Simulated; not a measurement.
**CsLuS2: single-point calculation**

System: CsLuS2 (P6₃/mmc, 8 atoms in the cell).
Method: DFT, LDA, plane waves, PAW, Ueff = 4 eV on S p, no spin polarisation.

The structure derives from a Materials Project entry. Figures and captions count atoms from 1; the log counts them from 0 in places.

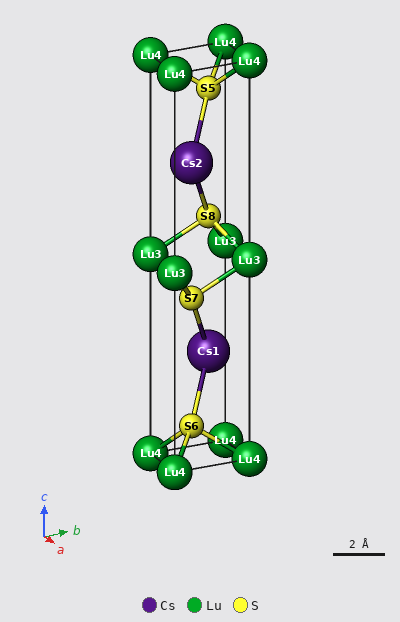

Fig. 1: The structure (ball-and-stick view of the cell of the calculation, seen slightly off an axis; atoms are numbered from 1 in the order of the input). An atom can appear more than once, as a periodic image.

**Input file**
```yaml
crystal:
  lattice:
    - [4.0689500879, 2.9e-09, 0.0]
    - [-2.0344750465, 3.5238141414, 0.0]
    - [0.0, 0.0, 15.9954197097]
  atoms:
    - { symbol: Cs, position: [0.3333333333, 0.6666666667, 0.25] }
    - { symbol: Cs, position: [0.6666666667, 0.3333333333, 0.75] }
    - { symbol: Lu, position: [0.0, 0.0, 0.5] }
    - { symbol: Lu, position: [0.0, 0.0, 0.0] }
    - { symbol: S, position: [0.3333333333, 0.6666666667, 0.910285756] }
    - { symbol: S, position: [0.6666666667, 0.3333333333, 0.089714244] }
    - { symbol: S, position: [0.6666666667, 0.3333333333, 0.410285756] }
    - { symbol: S, position: [0.3333333333, 0.6666666667, 0.589714244] }
kpoints:
  mp_grid: { grid: [6, 6, 2] }
hamiltonian:
  xc: lda
  hubbard: { sites: [{ species: S, l: p, u_eff: 4.0 }] }
scf:
  occupations: { method: gaussian, width: 0.02 }
output:
  forces: true
  eigenvalues: true
  stress: true
```

Machine: 8 threads of Arm Neoverse V1, 24 GiB of memory available, shared host.

Run as:
```bash
dft run input.yaml --threads 8 --pin off --max-ram 14336MiB --backend cpu --events-out ev --progress --plain --runs-dir out
```

**What the program printed**
```
Cs: projections on atomic orbitals take those of the free atom [Kr 4d10] 5s2 5p6 6s1, of charge +0.00 (hamiltonian.pseudopotentials.projection_atoms); the dataset's partial waves leave at most 8.5e-6 of an orbital's norm unspanned inside its sphere
Lu: projections on atomic orbitals take those of the free atom [Kr 4d10] 4f14 5s2 5p6 5d1 6s2, of charge +0.00 (hamiltonian.pseudopotentials.projection_atoms); the dataset's partial waves leave at most 5.1e-5 of an orbital's norm unspanned inside its sphere
S: projections on atomic orbitals take those of the free atom [Ne] 3s2 3p4, of charge +0.00 (hamiltonian.pseudopotentials.projection_atoms); the dataset's partial waves leave at most 1.6e-7 of an orbital's norm unspanned inside its sphere
Engine: dft, aarch64-unknown-linux-gnu
Pseudopotentials: kind: paw
Pseudopotential: Cs, paw, valence charge 9, recommended cutoff 420 eV (normal), Cs.paw
Pseudopotential: Lu, paw, valence charge 25, recommended cutoff 420 eV (normal), Lu.paw
Pseudopotential: S, paw, valence charge 6, recommended cutoff 420 eV (normal), S.paw
Functional definition: SPW92
  exchange = slater_x
  correlation = pw_c
Crystal: 8 atoms, lattice volume = 229.346 Å³
Basis set: ecut = 420 eV, 4445 PW (Γ)
Bands: 56, of which v1, the nominal top of the filled ones, is band 46 counted from 1 (45 counted from 0)
Symmetry: 24 space group operations
Space group: P63/mmc (ITA 194), of the structure as read, at distance tolerance 6.1e-5 Å
k-points: 14 of 72
Non-local potential: Cs, projectors of the file, l = 0: 3, l = 1: 2, l = 2: 2, l = 3: 2
Non-local potential: Lu, projectors of the file, l = 0: 3, l = 1: 2, l = 2: 2, l = 3: 3
Non-local potential: S, projectors of the file, l = 0: 2, l = 1: 2, l = 2: 2
PAW form: soft (Blöchl's): semilocal exchange-correlation on the pseudo side does not see the compensation charge
PAW frozen core: Cs, regenerated for the run's functional, and the local potential with it (the file was generated under x = pbe(κ = 0.804, μ = 0.2195149727645171), c = pbe(β = 0.06672455060314922))
PAW frozen core: Lu, regenerated for the run's functional, and the local potential with it (the file was generated under x = pbe(κ = 0.804, μ = 0.2195149727645171), c = pbe(β = 0.06672455060314922))
PAW frozen core: S, regenerated for the run's functional, and the local potential with it (the file was generated under x = pbe(κ = 0.804, μ = 0.2195149727645171), c = pbe(β = 0.06672455060314922))
PAW one-centre angular grid: Cs, 194 points (default); XC on 64 Gauss nodes
PAW one-centre angular grid: Lu, 590 points (default); XC on 64 Gauss nodes
PAW one-centre angular grid: S, 110 points (default); XC on 64 Gauss nodes
Initial density: superposition of atomic densities (chi_scale 0.1, normalization cell, long waves of neutral atoms under a Hubbard term (reshape's long-wave potential 0.12 eV rms, cloud 3.49 Å wide))
Initial wavefunctions: pseudopotential atomic-orbital guess
Functional: x = slater, c = lda
iter 1 solved again at ethr=2.18e-3 eV; its pass at ethr=3.10e-3 eV (dr2=2.01e0 eV) is discarded
SCF iter   1: F=—  HF=-43481.097562 eV  |F-HF|=—  |Δ(HF+E_count)|=         —  Δρ=2.68e-2  dr2=2.03e0  ethr=2.18e-3  ⟨swp⟩=1.1  Hψ=4667  notcnv=0
preconditioner: auto → Resta (q_TF=auto, 2.343 Å⁻¹)  ε∞=5.9  [insulator: Δε(μ)=2.330 eV  Ē_g=9.413 eV  σ=0.020 eV  W_gap=1.00  n_scr=52 (ndim 8)  ℏωp=20.8 eV  f_vac=0.000  D(μ)=0.00/eV (n_scr^D=0)  ε∞_Penn≈5.9]
SCF iter   2: F=—  HF=-43481.674937 eV  |F-HF|=—  |Δ(HF+E_count)|=   5.77e-1  Δρ=1.40e-2  dr2=7.96e-1  ethr=2.18e-3  ⟨swp⟩=4.4  Hψ=1552  notcnv=0  defer=2
SCF iter   3: F=—  HF=-43482.172385 eV  |F-HF|=—  |Δ(HF+E_count)|=   4.97e-1  Δρ=1.01e-2  dr2=1.84e-1  ethr=8.65e-4  ⟨swp⟩=5.1  Hψ=1799  notcnv=0  defer=45
SCF iter   4: F=—  HF=-43481.830693 eV  |F-HF|=—  |Δ(HF+E_count)|=   3.42e-1  Δρ=3.75e-3  dr2=3.89e-2  ethr=2.00e-4  ⟨swp⟩=3.9  Hψ=2198  notcnv=0  defer=45
SCF iter   5: F=—  HF=-43481.827318 eV  |F-HF|=—  |Δ(HF+E_count)|=   3.37e-3  Δρ=1.31e-3  dr2=4.66e-3  ethr=4.23e-5  ⟨swp⟩=4.4  Hψ=1813  notcnv=0  defer=45
SCF iter   6: F=—  HF=-43481.826072 eV  |F-HF|=—  |Δ(HF+E_count)|=   1.25e-3  Δρ=3.63e-4  dr2=5.19e-4  ethr=5.06e-6  ⟨swp⟩=2.6  Hψ=1588  notcnv=0  defer=45
SCF iter   7: F=—  HF=-43481.826053 eV  |F-HF|=—  |Δ(HF+E_count)|=   1.84e-5  Δρ=1.38e-4  dr2=3.76e-5  ethr=5.64e-7  ⟨swp⟩=2.0  Hψ=1375  notcnv=0  defer=45
SCF iter   8: F=—  HF=-43481.826231 eV  |F-HF|=—  |Δ(HF+E_count)|=   1.78e-4  Δρ=4.32e-5  dr2=4.86e-6  ethr=4.09e-8  ⟨swp⟩=2.8  Hψ=1347  notcnv=0  defer=45
SCF iter   9: F=—  HF=-43481.826231 eV  |F-HF|=—  |Δ(HF+E_count)|=   8.75e-8  Δρ=7.67e-6  dr2=1.88e-7  ethr=5.28e-9  ⟨swp⟩=2.0  Hψ=1381  notcnv=0  defer=45
SCF iter  10: F=-43481.826231 eV  HF=-43481.826231 eV  |F-HF|=5.10e-9  |Δ(HF+E_count)|=   1.42e-8  Δρ=1.72e-6  dr2=1.43e-8  ethr=1.09e-10  ⟨swp⟩=16.6  Hψ=5201  notcnv=0
SCF 1 converged in 10 iterations: F = -43481.826231 eV  dr2 = 1.43e-8
  greatest PAW one-centre occupation: 0.998 electrons in one spin orbital (limit 2), on the Lu atom at site 2 (counted from 0), in its partial waves of l = 0
```

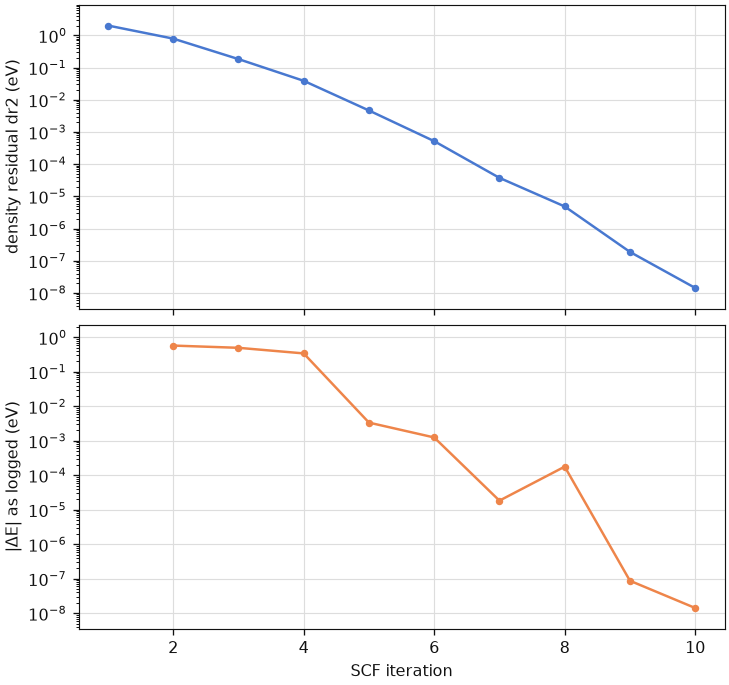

Fig. 2: Convergence of the self-consistent field: density residual dr2 and size of the energy change against the SCF iteration. The residual falls at every step.

```
SCF converged after 10 iterations
Free energy (F): -43481.826231 eV
Harris-Foulkes:  -43481.826231 eV  (|F-HF|=5.10e-9)
Internal energy: -43481.826231 eV  (E = F + TS)
E sigma→0 (E₀):  -43481.826231 eV
Fermi energy:    7.247068 eV
--- Per-component energies (eV) ---
  E_band       = -357.463648
  E_kinetic    = 1552.279838
  E_local      = -19803.666652  (includes V_loc(G=0)·N_el)
  E_nonlocal   = 1355.823755
  E_hartree    = 8531.202432
  E_xc         = -1166.790922
  E_vxc        = -1124.293070  (∫ρ·V_xc dr)
  E_hubbard    = 6.383314  (on-site DFT+U / exact-exchange correction)
  E_vhub       = -27.645508  (the Hubbard potential's part of the band-sum identity)
  E_paw        = -26351.366479  (= ΣΔE_a)
  E_vpaw       = 627.626400  (= ΣTr[D̂ρ^β])
  E_aug_tail   = 0.000068  (compensation charges beyond the density's cutoff)
  E_ewald      = -7611.482757
  E_core_change = 5.791172  (= ΣΔE_core)
  E_smearing   = -0.000000  (= −TS)
  E_closure    = -0.000000  (closes the sum)
  Σ components = -43481.826231   (vs F -43481.826231, Δ=0.00e0)
--- Forces (eV/Å), atoms counted from 1 ---
  atom   1  Cs     0.00000000    -0.00000000     0.00000000
  atom   2  Cs    -0.00000000     0.00000000     0.00000000
  atom   3  Lu     0.00000000     0.00000000     0.00000000
  atom   4  Lu     0.00000000     0.00000000     0.00000000
  atom   5  S     -0.00000000    -0.00000000     0.20786410
  atom   6  S      0.00000000     0.00000000    -0.20786410
  atom   7  S      0.00000000     0.00000000     0.20786410
  atom   8  S     -0.00000000    -0.00000000    -0.20786410
  max |Σ_I F_I| component: 2.78e-17 eV/Å
--- Stress (GPa, compression-positive) ---
       -4.263490      -0.000000       0.000000
       -0.000000      -4.263490       0.000000
        0.000000       0.000000      -4.238465
  P = ⅓ Tr σ = -4.2551 GPa (-42.551 kbar)
--- Band table (eV; the first three rows and the last of 14) ---
  k-point 0: bands = ["-48.9033", "-48.9001", "-19.5794", "-19.5782", "-19.4823", "-19.4823", "-19.4823", "-19.4823", "-14.3034", "-14.3026", "-4.4849", "-4.3500", "-3.6714", "-3.4071", "-0.9598", "-0.7217", "-0.4681", "-0.4681", "-0.4675", "-0.4675", "2.3071", "2.3071", "2.3076", "2.3076", "2.3208", "2.3359", "2.3366", "2.3468", "2.3517", "2.3517", "2.3517", "2.3517", "2.3854", "2.3854", "3.1473", "3.6932", "4.4174", "4.4174", "4.4303", "4.4303", "5.1493", "5.7698", "5.7816", "5.7816", "5.7924", "5.7924", "9.5295", "9.8746", "9.9237", "10.1191", "10.1191", "10.1413", "10.1413", "10.1528", "11.6126", "11.9924"]
  k-point 1: bands = ["-48.9017", "-48.9017", "-19.5788", "-19.5788", "-19.4823", "-19.4823", "-19.4823", "-19.4823", "-14.3030", "-14.3030", "-4.4265", "-4.4265", "-3.5326", "-3.5326", "-0.8400", "-0.8400", "-0.4678", "-0.4678", "-0.4678", "-0.4678", "2.3073", "2.3073", "2.3073", "2.3073", "2.3305", "2.3305", "2.3371", "2.3371", "2.3517", "2.3517", "2.3517", "2.3517", "2.3854", "2.3854", "3.3910", "3.3910", "4.4239", "4.4239", "4.4239", "4.4239", "5.4881", "5.4881", "5.7870", "5.7870", "5.7870", "5.7870", "9.7109", "9.7109", "10.0286", "10.0286", "10.1318", "10.1318", "10.1318", "10.1318", "11.7968", "11.7968"]
  k-point 2: bands = ["-48.9032", "-48.9017", "-19.5773", "-19.5772", "-19.5066", "-19.5062", "-19.4886", "-19.4886", "-14.2625", "-14.2621", "-4.2926", "-4.1822", "-3.6335", "-3.4514", "-0.8961", "-0.8656", "-0.8319", "-0.7659", "-0.5554", "-0.5549", "2.3058", "2.3059", "2.3143", "2.3151", "2.3303", "2.3347", "2.3397", "2.3428", "2.3430", "2.3501", "2.3509", "2.3511", "2.3752", "2.3753", "3.3942", "3.5968", "3.9758", "4.1739", "4.4633", "4.5024", "4.9801", "5.1699", "5.4892", "5.5148", "5.5728", "5.6651", "9.5662", "9.8125", "10.1952", "10.4189", "10.5445", "10.5856", "10.7482", "10.8258", "11.2367", "11.9132"]
  k-point 13: bands = ["-48.9045", "-48.9045", "-19.5706", "-19.5706", "-19.5513", "-19.5513", "-19.5512", "-19.5512", "-14.1092", "-14.1092", "-3.5847", "-3.5847", "-3.4737", "-3.4737", "-1.4858", "-1.4858", "-1.3594", "-1.3594", "-0.8460", "-0.8460", "2.3180", "2.3180", "2.3318", "2.3318", "2.3322", "2.3322", "2.3351", "2.3351", "2.3620", "2.3620", "2.3633", "2.3633", "2.3653", "2.3653", "3.2678", "3.2678", "3.5947", "3.5947", "3.9399", "3.9399", "4.5642", "4.5642", "4.5790", "4.5790", "4.9304", "4.9304", "10.1420", "10.1420", "10.9534", "10.9534", "11.0192", "11.0192", "11.9786", "11.9786", "12.5137", "12.5137"]
Occupation matrices written to [file]
```

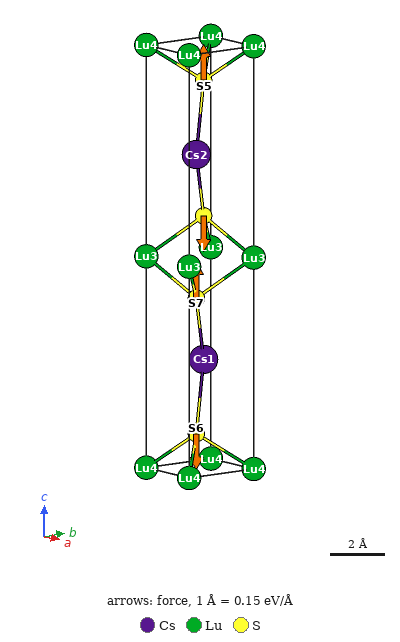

Fig. 3: Forces on the atoms as orange arrows (ball-and-stick view of the cell of the calculation, seen slightly off an axis; atoms are numbered from 1 in the order of the input). The largest act on all 4 S atoms (0.21 eV/Å). The geometry is not a stationary point of this energy.

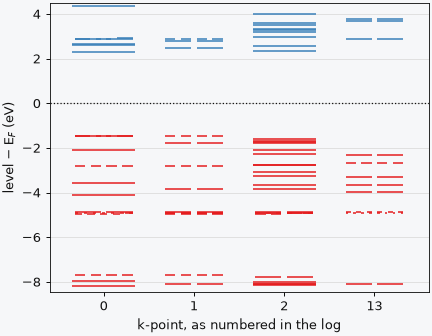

Fig. 4: Kohn–Sham levels near the Fermi level (dotted) at the few k-points that the log prints; levels within 0.02 eV of each other stand side by side. Among these points the highest filled and lowest empty levels are 3.74 eV apart; the gap on the full mesh, 2.91 eV, has an edge at a point that isn't printed.

**Summary**

| quantity | value |
| --- | --- |
| outcome | converged |
| space group (tolerance 0.01 Å) | P6₃/mmc (194) |
| electrons treated | 92 |
| free energy | −43481.8262 eV |
| Fermi energy | 7.247 eV |
| gap on the k-point mesh | 2.91 eV |
| pressure | −4.26 GPa |
| largest force (length of the vector) | 0.208 eV/Å |
| wall time | 2.8 s (CPU time 19 s) |
| peak memory | 1.1 GiB |

**Remarks**

Settings chosen away from the usual ones: hamiltonian.xc set to lda (from pbe); basis.ecutwfc removed.
